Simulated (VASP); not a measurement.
# SbAs: electron bands, by element

SbAs in the trigonal space group R3̄m, a = 4.026 Å and c = 10.837 Å. Computed with LDA in VASP (12 × 12 × 12 k-points). The size of the dots shows how much of each state lies on each element, as shares of the weight projected on atoms.

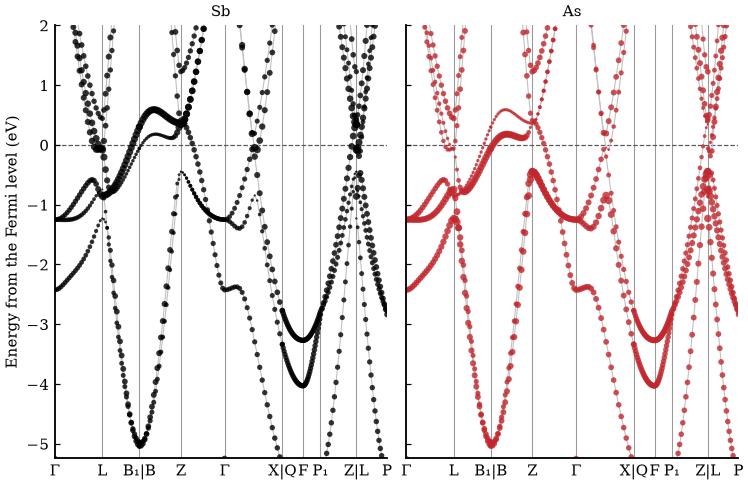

Within 0.3 eV of the Fermi level the states on these lines have 55 % of their weight on Sb and 45 % on As. The run leaves out spin–orbit coupling, which for Sb splits and shifts bands noticeably.

Measured cost: 33 s on 4 MPI ranks of Intel Xeon Platinum 8259CL at 2.50GHz (Skylake/Cascade Lake), shared host (VASP, SCF and bands, LDA, SbAs, 2 atoms, k-mesh 12×12×12, cutoff 400 eV).
